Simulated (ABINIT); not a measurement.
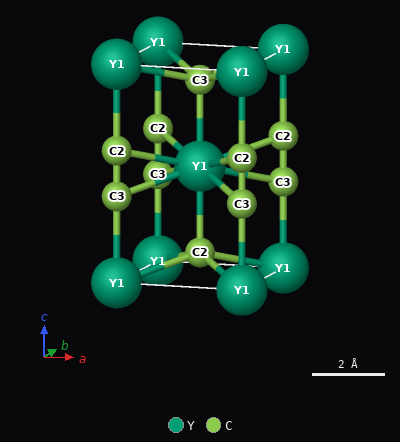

The structure as given in the input (ball-and-stick view of the cell 2 times as large as that of the calculation, set on its symmetry axes, seen slightly off an axis; atoms are numbered from 1 in the order of the input). An atom can appear more than once, as a periodic image.

## YC$_{2}$: phonon calculation (part 1 of 2)

System: YC$_{2}$ (I4/mmm, 3 atoms in the cell).
Method: Kohn-Sham DFT of a periodic cell, PBEsol, unnamed-code PAW PBE default generated set, frozen core, no spin polarisation (ABINIT 10.8.3).

The structure derives from an entry of the Crystallography Open Database.

### Input file
```
ndtset 2

pp_dirpath "./"
pseudos "Y.GGA_PBE-dft.xml, C.GGA_PBE-dft.xml"

acell 3*1.0
rprim
    -3.4743559664     3.4743559664     5.8470016022
     3.4743559664    -3.4743559664     5.8470016022
     3.4743559664     3.4743559664    -5.8470016022
ntypat 2
znucl 39 6
natom 3
typat 1 2 2
xred
            0.0            0.0            0.0
   0.6049000000   0.6049000000            0.0
   0.3951000000   0.3951000000            0.0

ecut 12.0
pawecutdg 24.0
pawxcdev 0
pawovlp -1

ngkpt 8 8 8
nshiftk 1
shiftk 0.0 0.0 0.0

ixc -116133

nband 18
occopt 3
tsmear 0.00183747

nstep 80

prteig 0
prtebands 0
prtwf 0
prtden 0
prtpot 0

kptopt1 1
tolvrs1 1.0e-11
prtwf1 1
tolwfr1 1.0e-14
nbdbuf1 4
nline1 6

rfphon2 1
rfatpol2 1 3
rfdir2 1 1 1
getwfk2 1
kptopt2 2
nqpt2 1
qpt2 0.0 0.0 0.0
tolvrs2 1.0e-8
```

### File mrgddb.in
```
merged_DDB
YC2
2
runo_DS1_DDB
runo_DS2_DDB
```

### File anaddb.abi
```
ddb_filepath "merged_DDB"
output_file "anaddb.abo"
outdata_prefix "ana"
asr 1
chneut 0
dipdip 0
dieflag 0
enunit 0
eivec 1
nph1l 1
qph1l 0.0 0.0 0.0 1.0
```

Run on 1 thread of Arm Neoverse N1, 24 GiB of memory available, shared host.

Launch command:
```bash
abinit run.abi > log 2>&1
mrgddb < mrgddb.in > mrgddb.log 2>&1
anaddb anaddb.abi > anaddb.log 2>&1
```

### Log
```
.Version 10.8.3 of ABINIT
 DATASET    1 : space group I4/m m m (#139); Bravais tI (body-center tetrag.)
================================================================================
 Values of the parameters that define the memory need for DATASET  1.
     intxc =       0    ionmov =       0      iscf =      17    lmnmax =      26
     lnmax =       8     mgfft =      24  mpssoang =       4    mqgrid =    3001
     natom =       3  nloc_mem =       2    nspden =       1   nspinor =       1
    nsppol =       1      nsym =      16    n1xccc =       1    ntypat =       2
    occopt =       3   xclevel =       2
       mpw =         576          nfft =       13824          nkpt =          59
 PAW method is used; the additional fine FFT grid is defined by:
   mgfftf=        36    nfftf =     46656
================================================================================
================================================================================

 DATASET    2 : space group I4/m m m (#139); Bravais tI (body-center tetrag.)
================================================================================
 Values of the parameters that define the memory need for DATASET  2 (RF).
     intxc =       0      iscf =       7    lmnmax =      26     lnmax =       8
     mgfft =      24  mpssoang =       4    mqgrid =    3001     natom =       3
  nloc_mem =       2    nspden =       1   nspinor =       1    nsppol =       1
      nsym =      16    n1xccc =       1    ntypat =       2    occopt =       3
   xclevel =       2
      nfft =       13824          nkpt =         260
================================================================================
================================================================================

--------------------------------------------------------------------------------
------------- Echo of variables that govern the present computation ------------
--------------------------------------------------------------------------------
 -outvars: echo values of preprocessed input variables --------
            acell      1.0000000000E+00  1.0000000000E+00  1.0000000000E+00 Bohr
              amu      8.89058500E+01  1.20110000E+01
             ecut      1.20000000E+01 Hartree
           getwfk1          0
           getwfk2          1
             iscf1         17
             iscf2          7
                       outvar_i_n : Printing only first  50 k-points.
              ixc     -116133
           jdtset        1    2
                       outvar_i_n : Printing only first  50 k-points.
           kptopt1          1
           kptopt2          2
         kptrlatt        8    0    0      0    8    0      0    0    8
          kptrlen      5.55896955E+01
            natom           3
            nband1         18
            nband2         18
           nbdbuf1          4
           nbdbuf2          2
           ndtset           2
            ngfft          24      24      24
          ngfftdg          36      36      36
             nkpt1         59
             nkpt2        260
            nline1          6
            nline2          4
             nqpt1          0
             nqpt2          1
            nstep          80
             nsym          16
           ntypat           2
                       prtocc : prtvol=0, do not print more k-points.
                       prtocc : prtvol=0, do not print more k-points.
           occopt           3
        optdriver1          0
        optdriver2          1
        pawecutdg      2.40000000E+01 Hartree
          pawovlp     -1.0000000000E+00
         pawxcdev           0
           prtden           0
        prtebands           0
           prteig           0
            prtwf1          1
            prtwf2          0
           rfphon1          0
           rfphon2          1
            rprim     -3.4743559664E+00  3.4743559664E+00  5.8470016022E+00
                       3.4743559664E+00 -3.4743559664E+00  5.8470016022E+00
                       3.4743559664E+00  3.4743559664E+00 -5.8470016022E+00
          spgroup         139
           tolvrs1     1.00000000E-11
           tolvrs2     1.00000000E-08
           tolwfr1     1.00000000E-14
           tolwfr2     0.00000000E+00
           tsmear      1.83747000E-03 Hartree
            typat      1  2  2
           useylm           1
                       outvars : Printing only first  50 k-points.
           xangst      0.0000000000E+00  0.0000000000E+00  0.0000000000E+00
                      -2.5593011343E-16  2.7150332786E-16  3.7432421775E+00
                       1.8359859346E-17 -8.1879680873E-18  2.4449578183E+00
            xcart      0.0000000000E+00  0.0000000000E+00  0.0000000000E+00
                      -4.8363782175E-16  5.1306693193E-16  7.0737025383E+00
                       3.4695105875E-17 -1.5473017213E-17  4.6203006661E+00
             xred      0.0000000000E+00  0.0000000000E+00  0.0000000000E+00
                       6.0490000000E-01  6.0490000000E-01  4.2351892644E-18
                       3.9510000000E-01  3.9510000000E-01  2.7662808371E-18
            znucl       39.00000    6.00000

================================================================================

 chkinp: Checking input parameters for consistency, jdtset=   1.

 chkinp: Checking input parameters for consistency, jdtset=   2.

================================================================================
== DATASET  1 ==================================================================

--- !DatasetInfo
iteration_state: {dtset: 1, }
dimensions: {natom: 3, nkpt: 59, mband: 18, nsppol: 1, nspinor: 1, nspden: 1, mpw: 576, }
cutoff_energies: {ecut:  12.0, pawecutdg:  24.0, }
electrons: {nelect:   1.90000000E+01, charge:   0.00000000E+00, occopt:   3.00000000E+00, tsmear:   1.83747000E-03, }
meta: {optdriver: 0, ionmov: 0, optcell: 0, iscf: 17, paral_kgb: 0, }
...

 Real(R)+Recip(G) space primitive vectors, cartesian coordinates (Bohr,Bohr^-1):
 R(1)= -3.4743560  3.4743560  5.8470016  G(1)=  0.0000000  0.1439116  0.0855139
 R(2)=  3.4743560 -3.4743560  5.8470016  G(2)=  0.1439116  0.0000000  0.0855139
 R(3)=  3.4743560  3.4743560 -5.8470016  G(3)=  0.1439116  0.1439116  0.0000000
 Unit cell volume ucvol=  2.8232012E+02 bohr^3
 Angles (23,13,12)=  1.25881193E+02  1.25881193E+02  8.00834956E+01 degrees

 Coarse grid specifications (used for wave-functions):

 getcut: wavevector=  0.0000  0.0000  0.0000  ngfft=  24  24  24
         ecut(hartree)=     12.000   => boxcut(ratio)=   2.01520

 Fine grid specifications (used for densities):

 getcut: wavevector=  0.0000  0.0000  0.0000  ngfft=  36  36  36
         ecut(hartree)=     24.000   => boxcut(ratio)=   2.13943

--- Pseudopotential description ------------------------------------------------
- pspini: atom type   1  psp file is ./Y.GGA_PBE-dft.xml
 Pseudopotential format is: paw10
 basis_size (lnmax)=  8 (lmn_size= 26), orbitals=   0   0   0   1   1   2   2   3
 Spheres core radius: rc_sph= 2.63805767
 Shapefunction is NUMERIC type: directly read from atomic data file
 Radius for shape functions =  2.63805767
 Compensation charge density is not taken into account in XC energy/potential

- pspini: atom type   2  psp file is ./C.GGA_PBE-dft.xml
 Pseudopotential format is: paw10
 basis_size (lnmax)=  5 (lmn_size= 13), orbitals=   0   0   1   1   2
 Spheres core radius: rc_sph= 2.00310969
 Shapefunction is NUMERIC type: directly read from atomic data file
 Radius for shape functions =  2.00310969
 Compensation charge density is not taken into account in XC energy/potential

   6.93585750E+02                                ecore*ucvol(ha*bohr**3)
--------------------------------------------------------------------------------

================================================================================

--- !BeginCycle
iteration_state: {dtset: 1, }
solver: {iscf: 17, nstep: 80, nline: 6, wfoptalg: 10, }
tolerances: {tolwfr: 1.00E-14, tolvrs: 1.00E-11, }
...

     iter   Etot(hartree)      deltaE(h)  residm     nres2
 ETOT  1  -49.986701009860    -4.999E+01 5.143E-01 1.137E+01
 ETOT  2  -50.175844667833    -1.891E-01 4.826E-05 1.332E+00
 ETOT  3  -50.172634094591     3.211E-03 4.584E-05 1.858E-01
 ETOT  4  -50.172249301513     3.848E-04 1.207E-05 3.706E-03
 ETOT  5  -50.172249922904    -6.214E-07 2.617E-07 3.123E-04
 ETOT  6  -50.172250731619    -8.087E-07 5.297E-08 5.058E-05
 ETOT  7  -50.172250545317     1.863E-07 7.460E-09 1.719E-06
 ETOT  8  -50.172250553233    -7.916E-09 9.505E-11 1.726E-07
 ETOT  9  -50.172250552631     6.021E-10 3.471E-11 7.090E-09
 ETOT 10  -50.172250552675    -4.437E-11 4.700E-13 1.688E-09
 ETOT 11  -50.172250552667     7.958E-12 3.671E-13 1.280E-11
 ETOT 12  -50.172250552667    -2.771E-13 9.996E-15 4.249E-13

 At SCF step   12  max residual=  1.00E-14 < tolwfr=  1.00E-14 AND nres2   =  4.25E-13 < tolvrs=  1.00E-11 =>converged.

 Cartesian components of stress tensor (hartree/bohr^3)
  sigma(1 1)=  2.32746891E-04  sigma(3 2)=  0.00000000E+00
  sigma(2 2)=  2.32746891E-04  sigma(3 1)=  0.00000000E+00
  sigma(3 3)=  1.96736534E-04  sigma(2 1)=  0.00000000E+00

--- !ResultsGS
iteration_state: {dtset: 1, }
comment   : Summary of ground state results
lattice_vectors:
- [ -3.4743560,   3.4743560,   5.8470016, ]
- [  3.4743560,  -3.4743560,   5.8470016, ]
- [  3.4743560,   3.4743560,  -5.8470016, ]
lattice_lengths: [   7.63739,    7.63739,    7.63739, ]
lattice_angles: [125.881, 125.881,  80.083, ] # degrees, (23, 13, 12)
lattice_volume:   2.8232012E+02
convergence: {deltae: -2.771E-13, res2:  4.249E-13, residm:  9.996E-15, diffor: null, }
etotal    :  -5.01722506E+01
entropy   :   0.00000000E+00
fermie    :   2.65272041E-01
cartesian_stress_tensor: # hartree/bohr^3
- [  2.32746891E-04,   0.00000000E+00,   0.00000000E+00, ]
- [  0.00000000E+00,   2.32746891E-04,   0.00000000E+00, ]
- [  0.00000000E+00,   0.00000000E+00,   1.96736534E-04, ]
pressure_GPa:  -6.4945E+00
xred      :
- [  0.0000E+00,   0.0000E+00,   0.0000E+00,  Y]
- [  6.0490E-01,   6.0490E-01,   4.2352E-18,  C]
- [  3.9510E-01,   3.9510E-01,   2.7663E-18,  C]
cartesian_forces: # hartree/bohr
- [  6.21982937E-19,  -2.45378801E-19,  -0.00000000E+00, ]
- [ -3.13042899E-19,  -1.18040464E-18,   6.79621900E-03, ]
- [ -3.08940038E-19,   1.42578344E-18,  -6.79621900E-03, ]
force_length_stats: {min:   6.68635573E-19, max:   6.79621900E-03, mean:   4.53081266E-03, }
...

 Integrated electronic density in atomic spheres:
 ------------------------------------------------
 Atom  Sphere_radius  Integrated_density
    1        2.63806          8.91149449
    2        2.00311          4.22254682
    3        2.00311          4.22254682

================================================================================

 ----iterations are completed or convergence reached----

 Mean square residual over all n,k,spin=   45.745E-16; max=  99.957E-16
 reduced coordinates (array xred) for    3 atoms
       0.000000000000      0.000000000000      0.000000000000
       0.604900000000      0.604900000000      0.000000000000
       0.395100000000      0.395100000000      0.000000000000
 rms dE/dt=  3.2446E-02; max dE/dt=  3.9738E-02; dE/dt below (all hartree)
    1       0.000000000000      0.000000000000      0.000000000000
    2      -0.039737503362     -0.039737503362      0.039737503362
    3       0.039737503362      0.039737503362     -0.039737503362

 cartesian coordinates (angstrom) at end:
    1      0.00000000000000     0.00000000000000     0.00000000000000
    2     -0.00000000000000     0.00000000000000     3.74324217745760
    3      0.00000000000000    -0.00000000000000     2.44495781833939

 cartesian forces (hartree/bohr) at end:
    1      0.00000000000000    -0.00000000000000    -0.00000000000000
    2     -0.00000000000000    -0.00000000000000     0.00679621899668
    3     -0.00000000000000     0.00000000000000    -0.00679621899668
 frms,max,avg= 3.2037684E-03 6.7962190E-03   0.000E+00  0.000E+00  0.000E+00 h/b
```

The PBEsol phonon run behind this took 12 min on one thread of Arm Neoverse N1. The machine was shared with other jobs, which can slow a run.
